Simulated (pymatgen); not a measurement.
# CaTi₂O₄: X-ray powder diffraction

CaTi₂O₄ is orthorhombic, space group Cmcm (No. 63). What is shown is a simulation from the crystal structure: Mo Kα₁ radiation (0.7093 Å), from 2° to 25°, kinematic theory, the atoms at rest. Lines under 1 % of the strongest are left out.

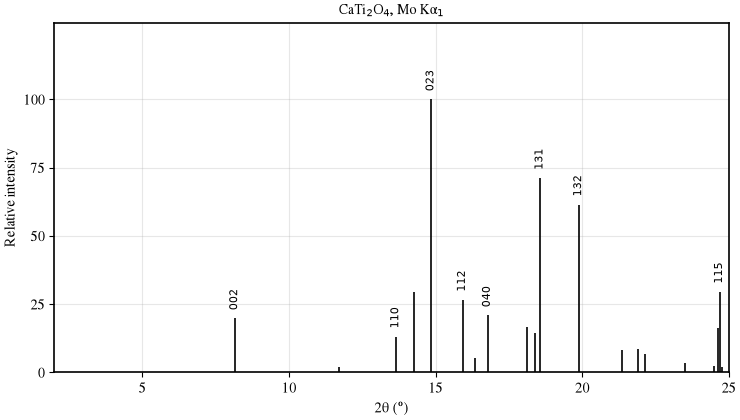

## Questions

1. Which spacing of lattice planes gives the strongest line?
2. Where would the line at 15.92° stand with Co Kα radiation (1.79026 Å)?

## Answers

1. d = λ / (2 sin θ) = 0.7093 / (2 × sin 7.425°) = 2.744 Å; the planes are (023).
2. The spacing stays at 2.561 Å, so sin θ = 1.79026 / (2 × 2.561) = 0.3495 and 2θ = 40.9°.

Measured cost: 2.7 s on 1 thread of Arm Neoverse N1, shared host (pymatgen, X-ray powder pattern, CaTi2O4).
